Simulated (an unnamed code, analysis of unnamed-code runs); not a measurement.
# H centre (neutral interstitial F) in BaF2: hyperfine coupling against experiment

Aim: the hyperfine coupling of the H centre (neutral interstitial F) in BaF2, to be set beside the measurement. Set-up: PBE, 96-site cell, measured lattice, 420 eV, k: the single point 1/4 1/4 1/4 then 2x2x2 shifted 0.5 0.5 0.5. The model is a cell of 96 host atoms with 1 F put in. The isotropic coupling follows from the spin density at the nucleus, the nuclear g-factor and the total spin. The measured lattice removes the functional's error in the volume.

**The experiment.** 19F on the interstitial side, contact part, printed as 265 G: 742.7 MHz, by EPR (spin resonance) (quoted in “Geometry and charge distribution of H centres in the fluorite structure”, 1981, S Parker, K S Song, C R A Catlow and A M Stoneham, quoting earlier work (1974)). 19F on the lattice side, contact part, printed as 246 G: 689.4 MHz, by EPR (spin resonance) (quoted in “Geometry and charge distribution of H centres in the fluorite structure”, 1981, S Parker, K S Song, C R A Catlow and A M Stoneham, quoting earlier work (1974)). The calculation is set beside it at the end.

Method: plane-wave PAW DFT, PBE; relaxation of all atoms of a defect supercell, in the unnamed code.

## Step 1: The starting structure

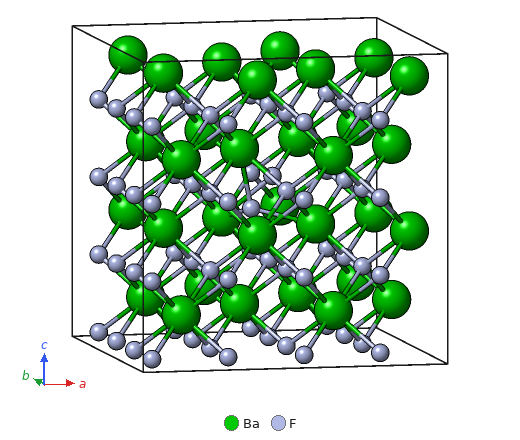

Start, viewed slightly off an axis; barium green, fluorine light blue.

The cell holds 97 atoms: 32 Ba and 65 F. Its edges and angles: a = 12.400 Å, b = 12.400 Å, c = 12.400 Å, α = 90.0°, β = 90.0°, γ = 90.0°. It derives from BaF2 (space group Fm-3m). Nearest the centre at fractional (0.338, 0.338, 0.338): F97 at 0.80 Å, F12 at 1.15 Å, Ba27 at 2.53 Å, Ba16 at 2.53 Å, Ba50 at 2.53 Å, F6 at 2.72 Å, F7 at 2.72 Å, F8 at 2.72 Å.

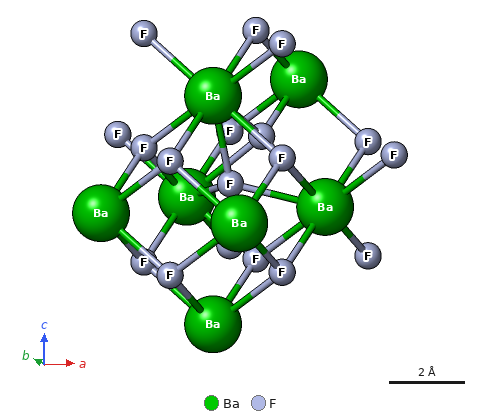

The atoms within 5 Å of the centre.

The host's primitive cell comes from a first run (plane-wave PAW DFT, PBE; relaxation of the host's atoms at the measured cell): vectors of 4.384, 4.384 and 4.384 Å. That is 19.86 Å³ an atom. The supercell is built on it.

## Step 2: Relaxation, charge 0

Every later number rests on the structure around the defect, so the atoms are relaxed at the host's lattice first.

The input, relax/input.yaml:

```yaml
relax:
  f_tol: 0.02
  max_steps: 80
  escape_saddle: false
crystal:
  lattice:
    - [12.4002, 0.0, 0.0]
    - [0.0, 12.4002, 0.0]
    - [0.0, 0.0, 12.4002]
  atoms:
    - { symbol: Ba, position: [0.0, 0.0, 0.0] }
    - { symbol: Ba, position: [0.0, 0.25, 0.25] }
    - { symbol: Ba, position: [0.25, 0.0, 0.25] }
    - { symbol: Ba, position: [0.25, 0.25, 0.0] }
    - { symbol: F, position: [0.125, 0.125, 0.125] }
    - { symbol: F, position: [0.125, 0.375, 0.375] }
    - { symbol: F, position: [0.375, 0.125, 0.375] }
    - { symbol: F, position: [0.375, 0.375, 0.125] }
    - { symbol: F, position: [0.125, 0.125, 0.375] }
    - { symbol: F, position: [0.125, 0.375, 0.125] }
    - { symbol: F, position: [0.375, 0.125, 0.125] }
    - { symbol: F, position: [0.391298124, 0.391298124, 0.391298124] }
[... 3 atom lines left out ...]
    - { symbol: Ba, position: [0.25, 0.25, 0.5] }
    - { symbol: F, position: [0.125, 0.125, 0.625] }
[... 2 atom lines left out ...]
    - { symbol: F, position: [0.375, 0.375, 0.625] }
[... 1 atom line left out ...]
    - { symbol: F, position: [0.125, 0.375, 0.625] }
    - { symbol: F, position: [0.375, 0.125, 0.625] }
    - { symbol: F, position: [0.375, 0.375, 0.875] }
[... 2 atom lines left out ...]
    - { symbol: Ba, position: [0.25, 0.5, 0.25] }
[... 1 atom line left out ...]
    - { symbol: F, position: [0.125, 0.625, 0.125] }
[... 1 atom line left out ...]
    - { symbol: F, position: [0.375, 0.625, 0.375] }
[... 1 atom line left out ...]
    - { symbol: F, position: [0.125, 0.625, 0.375] }
[... 1 atom line left out ...]
    - { symbol: F, position: [0.375, 0.625, 0.125] }
[... 1 atom line left out ...]
    - { symbol: Ba, position: [0.0, 0.5, 0.5] }
[... 1 atom line left out ...]
    - { symbol: Ba, position: [0.25, 0.5, 0.75] }
    - { symbol: Ba, position: [0.25, 0.75, 0.5] }
    - { symbol: F, position: [0.125, 0.625, 0.625] }
[... 5 atom lines left out ...]
    - { symbol: F, position: [0.375, 0.625, 0.625] }
[... 2 atom lines left out ...]
    - { symbol: Ba, position: [0.5, 0.25, 0.25] }
[... 2 atom lines left out ...]
    - { symbol: F, position: [0.625, 0.125, 0.125] }
    - { symbol: F, position: [0.625, 0.375, 0.375] }
[... 2 atom lines left out ...]
    - { symbol: F, position: [0.625, 0.125, 0.375] }
    - { symbol: F, position: [0.625, 0.375, 0.125] }
[... 1 atom line left out ...]
    - { symbol: F, position: [0.875, 0.375, 0.375] }
    - { symbol: Ba, position: [0.5, 0.0, 0.5] }
    - { symbol: Ba, position: [0.5, 0.25, 0.75] }
[... 1 atom line left out ...]
    - { symbol: Ba, position: [0.75, 0.25, 0.5] }
    - { symbol: F, position: [0.625, 0.125, 0.625] }
[... 4 atom lines left out ...]
    - { symbol: F, position: [0.625, 0.375, 0.625] }
[... 2 atom lines left out ...]
    - { symbol: Ba, position: [0.5, 0.5, 0.0] }
    - { symbol: Ba, position: [0.5, 0.75, 0.25] }
    - { symbol: Ba, position: [0.75, 0.5, 0.25] }
[... 1 atom line left out ...]
    - { symbol: F, position: [0.625, 0.625, 0.125] }
[... 3 atom lines left out ...]
    - { symbol: F, position: [0.625, 0.625, 0.375] }
[... 3 atom lines left out ...]
    - { symbol: Ba, position: [0.5, 0.5, 0.5] }
[... 11 atom lines left out ...]
    - { symbol: F, position: [0.300504, 0.300504, 0.300504] }
basis:
  ecutwfc: 420
  xc_grid: 2
hamiltonian:
  xc: pbe
kpoints:
  mp_grid: { grid: [1, 1, 1], shift: [0.25, 0.25, 0.25] }
magnetization:
  spin_polarized: true
  initial_magnetization: 1
  spin_locking: { lock_magnetization: hard }
scf:
  occupations: { method: fermi_dirac, width: 0.01 }
  max_iter: 120
output:
  forces: true
checkpoint:
  write: "../relax.run"
  compress: false
  write_wavefunctions: true
  write_every: 100000
```

Command:

```console
$ dft run input.yaml --threads 4 --pin off --max-ram 7536MiB --backend cpu --events-out ev --progress --plain --runs-dir out
```

Numbers of over 12 decimals in the logs are rounded to 6 here.

What it wrote:

```text
[... repeated set-up lines and file paths are left out, and long positions are rounded to six places ...]
Engine: dft, aarch64-unknown-linux-gnu
Pseudopotentials: kind: paw
Pseudopotential: Ba, paw, valence charge 10, recommended cutoff 420 eV (normal), Ba.paw
Pseudopotential: F, paw, valence charge 7, recommended cutoff 420 eV (normal), F.paw
Functional definition: PBE
  parameter kappa = 0.804
  parameter beta = 0.066725
  exchange = pbe_x(kappa = kappa, mu = beta*pi^2/3)
  correlation = pbe_c(beta = beta)
Crystal: 97 atoms, lattice volume = 1906.716 Å³
Basis set: ecut = 420 eV, 37385 PW (Γ), exchange–correlation on 180×180×180 points (8 copies of the dense FFT grid, shifted against one another)
Bands: 485, of which v1, the nominal top of the filled ones, is band 388 counted from 1 (387 counted from 0)
Symmetry: 6 space group operations
Space group: R3m (ITA 160), of the structure as read, at distance tolerance 1.2e-4 Å
Magnetic group: BNS 160.65 (UNI 1295), of the structure as read, at distance tolerance 1.2e-4 Å
k-points: 1
Non-local potential: Ba, projectors of the file, l = 0: 3, l = 1: 2, l = 2: 2, l = 3: 2
Non-local potential: F, projectors of the file, l = 0: 2, l = 1: 2, l = 2: 1
PAW form: soft (Blöchl's): semilocal exchange-correlation on the pseudo side does not see the compensation charge
PAW one-centre angular grid: Ba, 194 points (default); XC on 64 Gauss nodes
PAW one-centre angular grid: F, 110 points (default); XC on 64 Gauss nodes
Initial density: superposition of atomic densities (chi_scale 0.1, normalization cell, long waves kept (reshape's long-wave potential 0.34 eV rms))
Starting moments: Σ|m| = 1 μB on 97 of 97 sites
Initial wavefunctions: pseudopotential atomic-orbital guess
Functional: x = pbe(κ = 0.804, μ = 0.219515), c = pbe(β = 0.066725)
SCF iter   1: F=—  HF=-243215.608298 eV  |F-HF|=—  |Δ(HF+E_count)|=         —  Δρ=7.26e-2 (↑7.05e-2 ↓7.26e-2)  dr2=3.59e2  dr2_m=8.12e-1  M=1.000 μB ∫|m|=1.092 μB  β_m=0.30  ethr=3.10e-3  ⟨swp⟩=7.0  Hψ=4823  notcnv=0  defer=140
preconditioner: auto → Resta (q_TF=auto, 2.348 Å⁻¹)  ε∞=4.7  [insulator: Δε(μ)=0.409 eV  Ē_g=10.718 eV  σ=0.010 eV  W_gap=1.00  n_scr=436 (ndim 8)  ℏωp=20.5 eV  f_vac=0.000  D(μ)=0.00/eV (n_scr^D=0)  ε∞_Penn≈4.7]
spin=Collinear: Resta preconditioning applied to the charge; magnetization (m = ρ↑ − ρ↓) channel mixes plain (no charge-response kernel on spin).
SCF iter   2: F=—  HF=-243139.133051 eV  |F-HF|=—  |Δ(HF+E_count)|=    7.65e1  Δρ=2.12e-2 (↑1.91e-2 ↓2.12e-2)  dr2=5.40e1  dr2_m=7.10e-1  M=1.000 μB ∫|m|=1.107 μB  β_m=0.36  ethr=3.10e-3  ⟨swp⟩=4.0  Hψ=2263  notcnv=0  defer=177
SCF iter   3: F=—  HF=-243127.113828 eV  |F-HF|=—  |Δ(HF+E_count)|=    1.20e1  Δρ=1.17e-2 (↑1.08e-2 ↓1.17e-2)  dr2=1.91e1  dr2_m=2.67e-1  M=1.000 μB ∫|m|=1.096 μB  β_m=0.68  ethr=3.10e-3  ⟨swp⟩=3.0  Hψ=1524  notcnv=0  defer=186
SCF iter   4: F=—  HF=-243121.704204 eV  |F-HF|=—  |Δ(HF+E_count)|=    5.41e0  Δρ=1.37e-2 (↑5.06e-3 ↓1.37e-2)  dr2=4.83e0  dr2_m=4.65e-1  M=1.000 μB ∫|m|=1.102 μB  β_m=0.59  ethr=2.47e-3  ⟨swp⟩=4.5  Hψ=1918  notcnv=0  defer=186
SCF iter   5: F=—  HF=-243121.188721 eV  |F-HF|=—  |Δ(HF+E_count)|=   5.15e-1  Δρ=3.17e-3 (↑2.52e-3 ↓3.17e-3)  dr2=6.26e-1  dr2_m=1.01e-2  M=1.000 μB ∫|m|=1.098 μB  β_m=0.69  ethr=6.23e-4  ⟨swp⟩=3.0  Hψ=1871  notcnv=0  defer=186
SCF iter   6: F=—  HF=-243121.502648 eV  |F-HF|=—  |Δ(HF+E_count)|=   3.14e-1  Δρ=1.26e-3 (↑1.13e-3 ↓1.26e-3)  dr2=1.12e-1  dr2_m=5.51e-4  M=1.000 μB ∫|m|=1.100 μB  β_m=0.72  ethr=8.08e-5  ⟨swp⟩=4.0  Hψ=1881  notcnv=0  defer=186
SCF iter   7: F=—  HF=-243121.601755 eV  |F-HF|=—  |Δ(HF+E_count)|=   9.91e-2  Δρ=8.39e-4 (↑5.93e-4 ↓8.39e-4)  dr2=2.92e-2  dr2_m=8.48e-4  M=1.000 μB ∫|m|=1.098 μB  β_m=0.68  ethr=1.45e-5  ⟨swp⟩=5.5  Hψ=1591  notcnv=0  defer=186
SCF iter   8: F=—  HF=-243121.630237 eV  |F-HF|=—  |Δ(HF+E_count)|=   2.85e-2  Δρ=2.17e-4 (↑1.61e-4 ↓2.17e-4)  dr2=2.30e-3  dr2_m=6.87e-5  M=1.000 μB ∫|m|=1.098 μB  β_m=0.84  ethr=3.76e-6  ⟨swp⟩=4.0  Hψ=1913  notcnv=0  defer=186
SCF iter   9: F=—  HF=-243121.641931 eV  |F-HF|=—  |Δ(HF+E_count)|=   1.17e-2  Δρ=1.83e-4 (↑1.23e-4 ↓1.83e-4)  dr2=1.19e-3  dr2_m=3.64e-5  M=1.000 μB ∫|m|=1.098 μB  β_m=0.68  ethr=2.97e-7  ⟨swp⟩=3.0  Hψ=1576  notcnv=0  defer=186
SCF iter  10: F=—  HF=-243121.642098 eV  |F-HF|=—  |Δ(HF+E_count)|=   1.67e-4  Δρ=2.87e-5 (↑2.22e-5 ↓2.87e-5)  dr2=3.22e-5  dr2_m=1.25e-6  M=1.000 μB ∫|m|=1.098 μB  β_m=0.80  ethr=1.54e-7  ⟨swp⟩=2.0  Hψ=1536  notcnv=0  defer=186
SCF iter  11: F=—  HF=-243121.642255 eV  |F-HF|=—  |Δ(HF+E_count)|=   1.56e-4  Δρ=1.53e-5 (↑1.35e-5 ↓1.53e-5)  dr2=9.88e-6  dr2_m=1.46e-7  M=1.000 μB ∫|m|=1.098 μB  β_m=0.74  ethr=1.29e-9  ⟨swp⟩=4.0  Hψ=2790  notcnv=0
SCF iter  12: F=-243121.642268 eV  HF=-243121.642267 eV  |F-HF|=9.84e-7  |Δ(HF+E_count)|=   1.20e-5  Δρ=9.38e-6 (↑6.47e-6 ↓9.38e-6)  dr2=3.03e-6  dr2_m=1.54e-7  M=1.000 μB ∫|m|=1.098 μB  ethr=1.27e-9  ⟨swp⟩=2.0  Hψ=2679  notcnv=0
SCF 1 converged in 12 iterations: F = -243121.642268 eV  dr2 = 3.03e-6
  greatest PAW one-centre occupation: 0.956 electrons in one spin orbital (limit 2), on the Ba atom at site 84 (counted from 0), in its partial waves of l = 0
relax step   1: F+E_penalty+E_count = -243121.64226770 eV  Δ(F+E_penalty+E_count) = +0.000e0 eV  max|allowed force component| = 9.012e-1 eV/Å  Δτ_max = 0.0000 Å  (12 SCF iters, dr2 threshold 1.00e-5 eV, accepted)
[... the SCF cycles and remarks between the steps are left out from here to the last step ...]
relax step   2: F+E_penalty+E_count = -243121.85209188 eV  Δ(F+E_penalty+E_count) = -2.098e-1 eV  max|allowed force component| = 4.254e-1 eV/Å  Δτ_max = 0.1990 Å  (7 SCF iters, dr2 threshold 5.08e-5 eV, accepted)
relax step   3: F+E_penalty+E_count = -243122.07390243 eV  Δ(F+E_penalty+E_count) = -2.218e-1 eV  max|allowed force component| = 8.862e-2 eV/Å  Δτ_max = 0.2000 Å  (9 SCF iters, dr2 threshold 1.13e-5 eV, accepted)
relax step   4: F+E_penalty+E_count = -243122.09938637 eV  Δ(F+E_penalty+E_count) = -2.548e-2 eV  max|allowed force component| = 5.755e-2 eV/Å  Δτ_max = 0.2000 Å  (11 SCF iters, dr2 threshold 4.91e-7 eV, accepted)
relax step   5: F+E_penalty+E_count = -243122.10213920 eV  Δ(F+E_penalty+E_count) = -2.753e-3 eV  max|allowed force component| = 5.457e-2 eV/Å  Δτ_max = 0.0211 Å  (9 SCF iters, accepted)
relax step   6: F+E_penalty+E_count = -243122.10464818 eV  Δ(F+E_penalty+E_count) = -2.509e-3 eV  max|allowed force component| = 3.514e-2 eV/Å  Δτ_max = 0.0440 Å  (9 SCF iters, dr2 threshold 1.26e-6 eV, accepted)
relax step   7: F+E_penalty+E_count = -243122.10665464 eV  Δ(F+E_penalty+E_count) = -2.006e-3 eV  max|allowed force component| = 1.248e-2 eV/Å  Δτ_max = 0.0157 Å  (8 SCF iters, dr2 threshold 5.12e-7 eV, accepted)
iter 1 solved again at ethr=9.77e-12 eV; its pass at ethr=3.10e-3 eV (dr2=7.57e-8 eV) is discarded
SCF iter   1: F=—  HF=-243122.106655 eV  |F-HF|=—  |Δ(HF+E_count)|=         —  Δρ=1.43e-6 (↑9.37e-7 ↓1.43e-6)  dr2=7.54e-8  dr2_m=4.06e-9  M=1.000 μB ∫|m|=1.097 μB  β_m=0.30  ethr=9.77e-12  ⟨swp⟩=1.0  Hψ=2692  notcnv=0  defer=186
SCF iter   2: F=-243122.106655 eV  HF=-243122.106655 eV  |F-HF|=1.23e-8  |Δ(HF+E_count)|=   1.05e-9  Δρ=6.42e-7 (↑4.91e-7 ↓6.42e-7)  dr2=2.01e-8  dr2_m=1.12e-9  M=1.000 μB ∫|m|=1.097 μB  ethr=9.73e-12  ⟨swp⟩=3.0  Hψ=2440  notcnv=0
SCF 8 converged in 2 iterations: F = -243122.106655 eV  dr2 = 2.01e-8
relax step   8: F+E_penalty+E_count = -243122.10665467 eV  Δ(F+E_penalty+E_count) = -3.353e-8 eV  max|allowed force component| = 1.248e-2 eV/Å  Δτ_max = 0.0000 Å  (2 SCF iters, accepted)
NSCF: frozen V_eff on 1 k-points
the band table was solved once a step of the walk had ended and its energy, with any forces and stress, was formed, with the checks that follow a solve (3583 applications of the Hamiltonian). They found nothing against the state; [...]
SCF converged after 2 iterations
Magnetization: 1.0000 μB (388.0000 up, 387.0000 down)
Absolute magnetization: 1.0985 μB (∫|ρ↑−ρ↓|, with the PAW one-centre terms)
Spin contamination: 0.0022 ħ² per cell (⟨S²⟩ above its minimum at these occupations)
Per-site moments (μB) at R_I (Å): [(0.000724592, 1.106743), (-0.000266516, 1.104928), (-0.000266516, 1.104928), [... 94 left out ...]
Free energy (F): -243122.106655 eV
Harris-Foulkes:  -243122.106655 eV  (|F-HF|=1.23e-8)
Internal energy: -243122.106652 eV  (E = F + TS)
E sigma→0 (E₀):  -243122.106653 eV
Entropy (-TS):   -0.000003 eV (-0.000 meV/atom)
Fermi energy:    3.376914 (↑ 6.796571, ↓ 3.376773) eV
--- Per-component energies (eV) ---
  E_band       = -3259.335160
  E_kinetic    = 18884.852037
  E_local      = -50160.259824  (includes V_loc(G=0)·N_el)
  E_nonlocal   = 6587.868427
  E_hartree    = 18969.884888
  E_xc         = -10642.117412
  E_vxc        = -11083.631717  (∫ρ·V_xc dr)
  E_paw        = -180250.787060  (= ΣΔE_a)
  E_vpaw       = -5428.068498  (= ΣTr[D̂ρ^β])
  E_aug_tail   = 0.134238  (compensation charges beyond the density's cutoff)
  E_ewald      = -46511.681945
  E_smearing   = -0.000003  (= −TS)
  E_closure    = 0.000000  (closes the sum)
  Σ components = -243122.106655   (vs F -243122.106655, Δ=0.00e0)
--- Forces (eV/Å), atoms counted from 1 ---
  atom   1  Ba     0.00309127     0.00309127     0.00309127
  atom   2  Ba    -0.00624002    -0.00801503    -0.00801503
  [... 3 atoms left out ...]
  atom   6  F      0.01247744    -0.00482238    -0.00482238
  atom   7  F     -0.00482238     0.01247744    -0.00482238
  atom   8  F     -0.00482238    -0.00482238     0.01247744
  [... 3 atoms left out ...]
  atom  12  F      0.00437009     0.00437009     0.00437009
  [... 3 atoms left out ...]
  atom  16  Ba    -0.01098741    -0.01098741     0.01124937
  [... 10 atoms left out ...]
  atom  27  Ba    -0.01098741     0.01124937    -0.01098741
  [... 3 atoms left out ...]
  atom  31  F      0.00114176    -0.00612208     0.00114176
  [... 18 atoms left out ...]
  atom  50  Ba     0.01124937    -0.01098741    -0.01098741
  [... 34 atoms left out ...]
  atom  85  Ba     0.00407757     0.00407757     0.00407757
  [... 11 atoms left out ...]
  atom  97  F     -0.00037812    -0.00037812    -0.00037812
  max |Σ_I F_I| component: 3.02e-5 eV/Å
--- Band table (eV) ---
  k-point 0 ↑: bands = ["-19.8069", "-19.7542", "-19.7049", "-19.7049", [... 477 left out ...] "13.2370", "13.2694", "13.2694", "13.3010"]
  k-point 0 ↓: bands = ["-19.7981", "-19.7483", "-19.7048", "-19.7048", [... 477 left out ...] "13.2418", "13.2708", "13.2708", "13.3047"]
--- Relaxed structure (8 steps of the walk, 8 accepted, 0 SCFs on fresh bases) ---
  F+E_penalty+E_count = -243122.10665467 eV   max|allowed force component| = 1.248e-2 eV/Å
  atoms:
    - { symbol: Ba, position: [0.001497, 0.001497, 0.001497] }
    - { symbol: Ba, position: [0.002412, 0.252417, 0.252417] }
    [... 3 atoms left out ...]
    - { symbol: F, position: [0.117160, 0.381828, 0.381828] }
    - { symbol: F, position: [0.381828, 0.117160, 0.381828] }
    - { symbol: F, position: [0.381828, 0.381828, 0.117160] }
    [... 3 atoms left out ...]
    - { symbol: F, position: [0.374326, 0.374326, 0.374326] }
    [... 3 atoms left out ...]
    - { symbol: Ba, position: [0.246604, 0.246604, 0.499634] }
    [... 10 atoms left out ...]
    - { symbol: Ba, position: [0.246604, 0.499634, 0.246604] }
    [... 3 atoms left out ...]
    - { symbol: F, position: [0.374997, 0.619978, 0.374997] }
    [... 18 atoms left out ...]
    - { symbol: Ba, position: [0.499634, 0.246604, 0.246604] }
    [... 34 atoms left out ...]
    - { symbol: Ba, position: [0.502737, 0.502737, 0.502737] }
    [... 11 atoms left out ...]
    - { symbol: F, position: [0.274151, 0.274151, 0.274151] }
```

The job ended after 18 min (4 threads of Arm Neoverse V1, shared host; peak memory 5.5 GiB).

(Continued in part 2 of 2.)

[Logs are printed without paths, hosts, clocks, repeated set-up lines and the standing remarks that a program may print on its own settings, such as how far it seeks lower states.]

[Hosts, paths, dates, database ids (printed as entryN), source tags and the programs' standing remarks are cut or masked in the printed files.]

[For some hosts the program warned that the k-mesh of the response run may be too coarse for force constants and the static dielectric constant; such warnings are not shown here.]
